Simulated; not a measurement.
# Bond lengths in In₀.₄₄₄Ga₀.₅₅₆N

A wurtzite-type alloy, In₀.₄₄₄Ga₀.₅₅₆N, in a cell of 36 atoms. A PBE calculation by the program (a plane-wave cutoff of 350 eV and 2 × 2 × 4 k-points). The mixed sites were filled with the most evenly mixed of several hundred random fillings, and cell and atoms were relaxed.

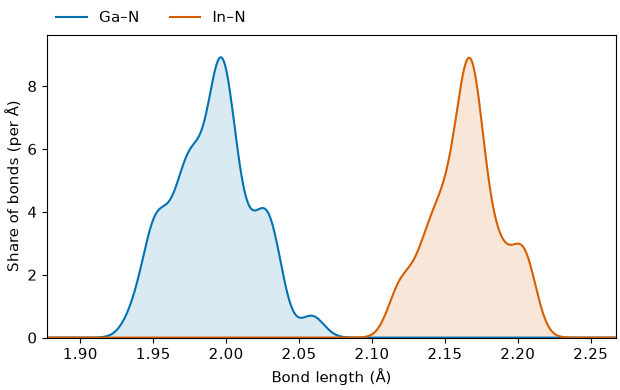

Ga–N bonds average 1.991 Å and In–N bonds 2.165 Å. That is a difference of 0.17 Å between atoms that share one kind of site, so the atoms round them have to move. The mean over all bonds is 2.068 Å, though only 1 % of them come within 0.01 Å of it. The curves are smoothed by 0.008 Å.

Cost of the run (cell relaxation, PBE, In4Ga5N9, 36 atoms, k-mesh 2×2×4, cutoff 350 eV): 34 s of wall time on 8 threads of Arm Neoverse V2, shared host.
